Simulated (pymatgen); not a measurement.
# Rh₃Se₈ seen with X-rays and with neutrons

Rh₃Se₈, trigonal, space group R3̄ (No. 148), a = 8.489 Å and c = 10.199 Å. The two patterns below are simulations from the same structure, for X-rays of 0.4138 Å and neutrons of 1.909 Å (without magnetic scattering). The axis d doesn’t depend on the wavelength, so lines of the same planes stand at the same place.

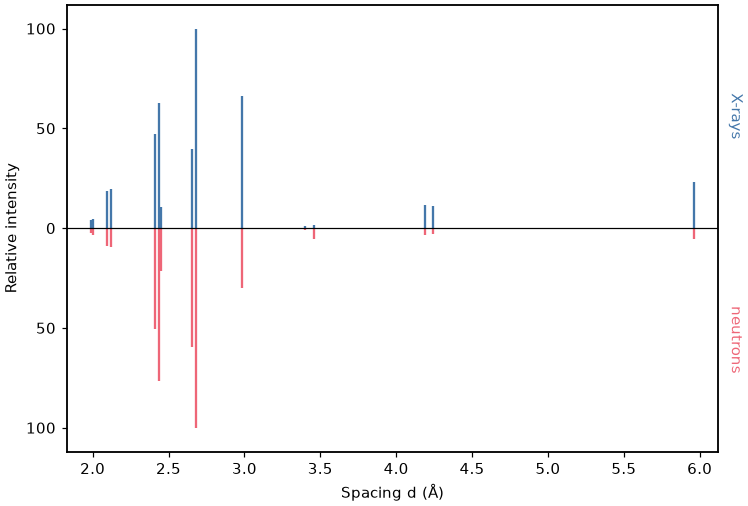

(31̄1), at d = 2.681 Å, is the strongest line with both in the range shown. (202) goes from 66 % with X-rays to 30 % with neutrons. X-rays scatter from electrons, so Rh with 45 of them outweighs Se with 34, and the atoms' scattering falls off towards small d. Neutrons scatter from nuclei, without such a fall-off, and with scattering lengths that have nothing to do with the number of electrons: 5.9 fm for Rh and 8.0 fm for Se. Both patterns are scaled to their strongest line in the range shown; lines under about 0.5 % are missing.

Wall times of the underlying runs (pymatgen, Rh3Se8), all on 1 thread of Arm Neoverse N1, shared host:

| run | wall time |
| --- | --- |
| X-ray powder pattern | 2.6 s |
| neutron powder pattern | 2.6 s |
